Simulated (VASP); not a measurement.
# Lattice of YCo5 across functionals and dispersion corrections, part 3 of 3

Aim: relax YCo5 at several levels and hold each cell against experiment. The start is a cell from a database of measured crystal structures.

VASP 6.6.1, plane waves and PAW; the level of theory is named at each step.

Still holding for the runs below: The magnetic state follows from one typed start and may not be the lowest. The k-mesh is coarse for a metal.

So far. Step 3 (Relaxation with LDA): It ends at 12.55 Å³/atom, -9.6 % from the start, with 0.07 GPa left. The conventional cell has a = 4.771 and c = 3.820 Å. The largest moment is 1.19 μB. Step 4 (Relaxation with PBE): It ends at 13.76 Å³/atom, -0.8 % from the start, with 0.01 GPa left. The conventional cell has a = 4.927 and c = 3.928 Å. The largest moment is 1.53 μB.

## (5) Relaxation with r2SCAN

This step: r2SCAN, spin-polarised from a ferromagnetic start; plane waves and PAW (Y_sv, Co) (VASP 6.6.1).

r2SCAN adds the kinetic-energy density, costs more than a GGA and is run with LASPH.

File INCAR:

```
SYSTEM = YCo5
PREC = Accurate
ENCUT = 520
EDIFF = 1E-06
NELM = 100
ISMEAR = -1
SIGMA = 0.05
LREAL = .FALSE.
ALGO = Normal
METAGGA = R2SCAN
LASPH = .TRUE.
NBANDS = 43
ISPIN = 2
MAGMOM = 0 2 2 2 2 2
LMAXMIX = 4
LORBIT = 11
LWAVE = .FALSE.
LCHARG = .FALSE.
KPAR = 2
IBRION = 2
NSW = 60
ISIF = 3
EDIFFG = -0.01
```

File POSCAR:

```
YCo5
1.0
    4.9140000000      0.0000000000      0.0000000000
   -2.4570000000      4.2556488342      0.0000000000
    0.0000000000      0.0000000000      3.9820000000
Y Co
1 5
Direct
    0.0000000000      0.0000000000      0.0000000000
    0.3333333333      0.6666666667      0.0000000000
    0.6666666667      0.3333333333      0.0000000000
    0.5000000000      0.0000000000      0.5000000000
    0.5000000000      0.5000000000      0.5000000000
    0.0000000000      0.5000000000      0.5000000000
```

File KPOINTS:

```
Automatic mesh
0
Gamma
5 5 6
0 0 0
```

The projector-augmented-wave data sets are Y_sv and Co (PBE family, release 64).

Launch:

```
$ mpirun -np 2 vasp_std
```

The program printed:

```text
[banner, memory and clock lines left out]
running    2 mpi-ranks, on    1 nodes
[...]
[... a notice as in an earlier step ...]

 LDA part: xc-table for (None), standard interpolation
 POSCAR, INCAR and KPOINTS ok, starting setup
[...]
entering main loop
       N       E                     dE             d eps       ncg     rms          rms(c)
DAV:   1     0.393754374672E+03    0.39375E+03   -0.25321E+04  3440   0.169E+03
DAV:   2    -0.653017716808E+02   -0.45906E+03   -0.43290E+03  3440   0.373E+02
DAV:   3    -0.103079154667E+03   -0.37777E+02   -0.34195E+02  3809   0.130E+02
DAV:   4    -0.105043155935E+03   -0.19640E+01   -0.19366E+01  5423   0.235E+01
[...]
DAV:  18    -0.869658837337E+02    0.40062E-04   -0.28254E-04  4332   0.330E-01    0.460E-02
DAV:  19    -0.869658979794E+02   -0.14246E-04   -0.48824E-05  4345   0.757E-02    0.253E-02
DAV:  20    -0.869658974451E+02    0.53427E-06   -0.72184E-06  4364   0.427E-02
   1 F= -.86965897E+02 E0= -.86933828E+02  d E =-.869659E+02  mag=     7.7518
[... from here on, the cycles between the ionic steps are left out ...]
   2 F= -.86973945E+02 E0= -.86943099E+02  d E =-.804715E-02  mag=     7.6665
   3 F= -.86978178E+02 E0= -.86946997E+02  d E =-.122801E-01  mag=     7.6854
   4 F= -.86981614E+02 E0= -.86949722E+02  d E =-.343652E-02  mag=     7.7022
   5 F= -.86982664E+02 E0= -.86950203E+02  d E =-.448640E-02  mag=     7.7155
[...]
reached required accuracy - stopping structural energy minimisation
```

Run time: 11 min. Hardware: 2 MPI ranks of Intel Xeon 6975P-C (Granite Rapids), shared host; peak memory 0.69 GiB.

Parts of OUTCAR (step 5):

```text
  Total        0.0445059      0.0445059     -0.0478866      0.0000000      0.0000000      0.0000000
  in kB        0.8673173      0.8673173     -0.9331997      0.0000000      0.0000000      0.0000000
  external PRESSURE =       0.2671450 kB  Pullay stress =       0.0000000 kB

 POSITION                                       TOTAL-FORCE (eV/Angst)
 -----------------------------------------------------------------------------------
      0.00000      0.00000     -0.00000         0.000000      0.000000      0.000000
     -0.00000      2.84448     -0.00000        -0.000000      0.000000      0.000000
      2.46339      1.42224     -0.00000         0.000000     -0.000000     -0.000000
      2.46339     -0.00000      1.95552         0.000000     -0.000000      0.000000
      1.23170      2.13336      1.95552         0.000000     -0.000000      0.000000
     -1.23170      2.13336      1.95552        -0.000000      0.000000      0.000000
 -----------------------------------------------------------------------------------
    total drift:                               -0.000000     -0.000000     -0.000000

  FREE ENERGIE OF THE ION-ELECTRON SYSTEM (eV)
  ---------------------------------------------------
  free  energy   TOTEN  =       -86.9826639854 eV

  energy  without entropy=      -86.9177421205  energy(sigma->0) =      -86.95020305

 magnetization (x)
# of ion       s       p       d       f       tot
--------------------------------------------------
    1       -0.020  -0.142  -0.326  -0.008  -0.496
    2        0.007  -0.084   1.798   0.000   1.721
    3        0.007  -0.084   1.798   0.000   1.721
    4       -0.001  -0.073   1.834   0.000   1.760
    5       -0.001  -0.073   1.834   0.000   1.760
    6       -0.001  -0.073   1.834   0.000   1.760
--------------------------------------------------
tot         -0.009  -0.530   8.771  -0.008   8.225

[... 2 parts as in an earlier step ...]

[... 2 further parts left out ...]
[key lines of the parts left out:]
E-fermi :   8.1895
```

SCAN-type functionals tend to overstate the moments of itinerant magnets.

Relaxation path:

| step | energy less that of the first step (eV) | largest force (eV/Å) | pressure (GPa) | volume (Å³) |
| --- | --- | --- | --- | --- |
| 1 | 0.0000 | 0.0000 | -2.08 | 83.27 |
| 2 | -0.0080 | 0.0000 | 2.08 | 81.12 |
| 3 | -0.0123 | 0.0000 | 0.49 | 81.91 |
| 4 | -0.0157 | 0.0000 | 0.20 | 82.08 |
| 5 | -0.0168 | 0.0000 | 0.03 | 82.21 |

| conventional cell, symmetrised | before | after | change |
| --- | --- | --- | --- |
| a (Å) | 4.914 | 4.927 | +0.3 % |
| b (Å) | 4.914 | 4.927 | +0.3 % |
| c (Å) | 3.982 | 3.911 | -1.8 % |
| volume (Å³/atom) | 13.88 | 13.70 | -1.3 % |

The relaxed structure:

```xyz
6
Lattice="4.9268 0.0000 0.0000 -2.4634 4.2667 0.0000 0.0000 0.0000 3.9110" Properties=species:S:1:pos:R:3 pbc="T T T"
Y     0.0000    0.0000    0.0000
Co    0.0000    2.8445    0.0000
Co    2.4634    1.4222    0.0000
Co    2.4634    0.0000    1.9555
Co    1.2317    2.1334    1.9555
Co   -1.2317    2.1334    1.9555
```

It ends at 13.70 Å³/atom, -1.3 % from the start, with 0.03 GPa left. The conventional cell has a = 4.927 and c = 3.911 Å. The largest moment is 1.76 μB.

## (6) Relaxation with PBEsol + D3(BJ)

This step: PBEsol with D3(BJ), spin-polarised from a ferromagnetic start; plane waves and PAW (Y_sv, Co) (VASP 6.6.1).

A dispersion term adds the long-range attraction that semilocal functionals lack. D3 with Becke-Johnson damping keeps a finite attraction at short range.

INCAR, as its differences from that of step 5:

```diff
@@ -9,4 +9,4 @@
 ALGO = Normal
-METAGGA = R2SCAN
-LASPH = .TRUE.
+GGA = PS
+IVDW = 12
 NBANDS = 43
@@ -14,2 +14,3 @@
 MAGMOM = 0 2 2 2 2 2
+LASPH = .TRUE.
 LMAXMIX = 4
```

POSCAR is that of step 5.

KPOINTS is that of step 5.

Launch:

```
$ mpirun -np 2 vasp_std
```

The program printed:

```text
[banner, memory and clock lines left out]
running    2 mpi-ranks, on    1 nodes
[...]
[... a notice as in an earlier step ...]

 LDA part: xc-table for (Slater+PW92), standard interpolation
 POSCAR, INCAR and KPOINTS ok, starting setup
[...]
entering main loop
       N       E                     dE             d eps       ncg     rms          rms(c)
[... 19 cycles as in an earlier step ...]
   1 F= -.48229787E+02 E0= -.48188284E+02  d E =-.482298E+02  mag=     7.1016
[... from here on, the cycles between the ionic steps are left out ...]
   2 F= -.48232940E+02 E0= -.48189838E+02  d E =-.315229E-02  mag=     5.6964
   3 F= -.48527948E+02 E0= -.48489162E+02  d E =-.298160E+00  mag=     6.8472
   4 F= -.48528088E+02 E0= -.48489321E+02  d E =-.298301E+00  mag=     6.8396
   5 F= -.48454768E+02 E0= -.48414676E+02  d E =-.224980E+00  mag=     6.5848
   6 F= -.48527971E+02 E0= -.48489178E+02  d E =-.298184E+00  mag=     6.8319
   7 F= -.48528016E+02 E0= -.48489252E+02  d E =-.446762E-04  mag=     6.8489
   8 F= -.48528132E+02 E0= -.48489368E+02  d E =-.160865E-03  mag=     6.8410
   9 F= -.48528097E+02 E0= -.48489321E+02  d E =-.126067E-03  mag=     6.8370
  10 F= -.48528078E+02 E0= -.48489297E+02  d E =-.107213E-03  mag=     6.8361
  11 F= -.48528091E+02 E0= -.48489306E+02  d E =-.120198E-03  mag=     6.8367
  12 F= -.48528096E+02 E0= -.48489309E+02  d E =-.124573E-03  mag=     6.8370
  13 F= -.48528149E+02 E0= -.48489368E+02  d E =-.535830E-04  mag=     6.8419
  14 F= -.48527852E+02 E0= -.48489089E+02  d E =0.243317E-03  mag=     6.8558
[...]
reached required accuracy - stopping structural energy minimisation
```

Elapsed: 7.3 min, on 2 MPI ranks; peak memory 0.68 GiB.

From OUTCAR (step 6):

```text
 Edisp (eV)   -2.45640

 Edisp (eV)   -2.44939

  Total       0.05108     0.05108    -0.00117     0.00000     0.00000     0.00000
  in kB       1.06640     1.06640    -0.02436     0.00000     0.00000     0.00000
  external pressure =        0.70 kB  Pullay stress =        0.00 kB

 POSITION                                       TOTAL-FORCE (eV/Angst)
 -----------------------------------------------------------------------------------
      0.00000      0.00000      3.85290         0.000000     -0.000000      0.000000
     -0.00000      2.76883     -0.00000        -0.000000      0.000000      0.000000
      2.39788      1.38441     -0.00000         0.000000     -0.000000     -0.000000
      2.39788     -0.00000      1.92645         0.000000      0.000000      0.000000
      1.19894      2.07662      1.92645         0.000000     -0.000000      0.000000
     -1.19894      2.07662      1.92645         0.000000      0.000000      0.000000
 -----------------------------------------------------------------------------------
    total drift:                               -0.000000     -0.000000     -0.000000

  FREE ENERGIE OF THE ION-ELECTRON SYSTEM (eV)
  ---------------------------------------------------
  free  energy   TOTEN  =       -48.5278523801 eV

  energy  without entropy=      -48.4503256869  energy(sigma->0) =      -48.48908903

 magnetization (x)
# of ion       s       p       d       f       tot
--------------------------------------------------
    1       -0.015  -0.074  -0.197  -0.001  -0.288
    2        0.003  -0.038   1.470   0.000   1.435
    3        0.003  -0.038   1.470   0.000   1.435
    4       -0.005  -0.032   1.494   0.000   1.457
    5       -0.005  -0.032   1.494   0.000   1.457
    6       -0.005  -0.032   1.494   0.000   1.457
--------------------------------------------------
tot         -0.023  -0.247   7.224  -0.001   6.952

[... 2 parts as in an earlier step ...]

[... 2 further parts left out ...]
[key lines of the parts left out:]
E-fermi :   8.5406
```

Dispersion corrections of this kind ignore metallic screening and tend to overbind metals.

It ends at 12.79 Å³/atom, -7.8 % from the start, with 0.07 GPa left. The conventional cell has a = 4.796 and c = 3.853 Å. The largest moment is 1.46 μB. Against plain PBEsol, the dispersion term moves a by -1.0 % and c by -0.6 %.

## (7) The cells as a table

This step: relaxed cells at several levels; plane waves and PAW (VASP 6.6.1).

Derived from the runs above.

Lengths are those of the conventional cell; cost is the wall time of each run, as given at its step, times its ranks, without the set-up around it. Results by level, by row:

| level | volume (Å³/atom) | change from the start (%) | a (Å) | c (Å) | largest site moment (μB) | cost (core minutes) |
| --- | --- | --- | --- | --- | --- | --- |
| PBEsol | 13.13 | -5.4 | 4.843 | 3.878 | 1.484 | 12.7 |
| LDA | 12.55 | -9.6 | 4.771 | 3.82 | 1.19 | 9.5 |
| PBE | 13.76 | -0.8 | 4.927 | 3.928 | 1.533 | 8.74 |
| r2SCAN | 13.7 | -1.3 | 4.927 | 3.911 | 1.76 | 22.7 |
| PBEsol + D3(BJ) | 12.79 | -7.8 | 4.796 | 3.853 | 1.457 | 14.6 |

## (8) What came out

```yaml
volume_pbesol: 13.13 Å³/atom
volume_lda: 12.55 Å³/atom
volume_pbe: 13.76 Å³/atom
volume_r2scan: 13.70 Å³/atom
volume_pbesol_d3_bj: 12.79 Å³/atom
```

In words: For YCo5 the levels give volumes between 12.55 Å³/atom (LDA) and 13.76 Å³/atom (PBE), a spread of 9.7 %, while the cost of the finished runs spans a factor of 2.6. No level comes within 1 % of experiment on every length. Thermal and zero-point expansion, often some tenths of a per cent in length, bear on this order: with the measured lengths lowered by an assumed 0.4 % the nearest is still PBE. The costs hold the number of ionic steps as well as the price of the functional. SCAN-type functionals tend to overstate the moments of itinerant magnets. Adding D3(BJ) to PBEsol changes the volume by -2.6 % (a by -1.0 % and c by -0.6 %). Pairwise corrections of the D and TS kind ignore the screening in a metal, so they may overbind here. Within 0.02 Å all end in space group P6/mmm; the runs can't lower the symmetry of the start. The k-sampling is coarse for a metal, so the Fermi level, moments, pressures and the shape of the cell carry errors. Only the typed magnetic starts were tried, so the magnetic ground state may differ and with it the other results. The largest site moment differs between levels, from 1.19 μB (LDA) to 1.76 μB (r2SCAN); larger moments and larger volumes go together in magnets, so the two can't be judged apart. Each is a single relaxation on the plane waves of the start cell, so larger changes of volume carry a basis-set error that was not tested here.

Comparison with the measured values:

| quantity | measured | PBEsol | LDA | PBE | r2SCAN | PBEsol + D3(BJ) |
| --- | --- | --- | --- | --- | --- | --- |
| lattice constant a (Å) | 4.945 | 4.843 (-2.1 %) | 4.771 (-3.5 %) | 4.927 (-0.4 %) | 4.927 (-0.4 %) | 4.796 (-3.0 %) |
| lattice constant c (Å) | 3.968 | 3.878 (-2.3 %) | 3.820 (-3.7 %) | 3.928 (-1.0 %) | 3.911 (-1.4 %) | 3.853 (-2.9 %) |

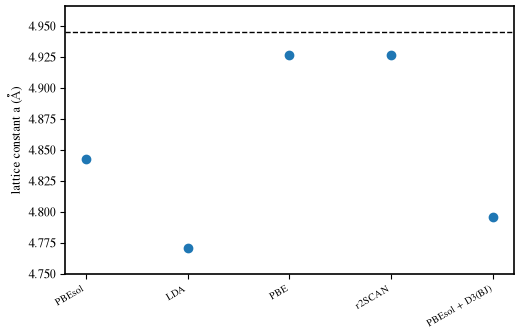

The lattice constant a by level; the dashed line is the measured value.

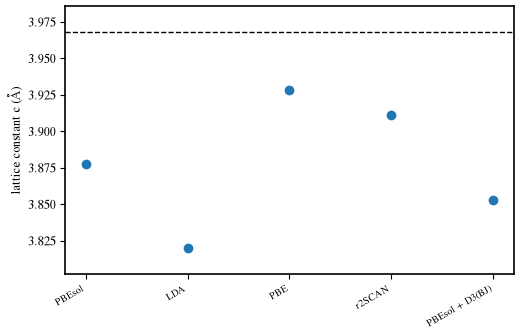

The lattice constant c by level; the dashed line is the measured value.

Measured values from arxiv:1806.04650 (2018).

How well it matches: For the lattice constant a, of the levels listed nearest comes r2SCAN (-0.4 %) and farthest LDA (-3.5 %). For the lattice constant c, of the levels listed nearest comes PBE (-1.0 %) and farthest LDA (-3.7 %). The magnetic state of these runs (an ordered one) need not be that of the sample, so the match is not graded. Zero-point motion and thermal expansion (measured at up to 290 K) are not in the computed lattice constants.

[Lines on the potential files, build, host, timing and source positions are cut from VASP's logs without a mark.]

[Logs are printed without paths, hosts, clocks, repeated set-up lines and the standing remarks that a program may print on its own settings, such as how far it seeks lower states.]

[Hosts, paths, dates, database ids (printed as entryN), source tags and the programs' standing remarks are cut or masked in the printed files.]

[A measured line is paired with the nearest computed mode of its activity, which favours agreement.]

[In band tables of VASP the shares of atoms and orbitals are scaled to a sum of 1 inside the atoms' spheres.]
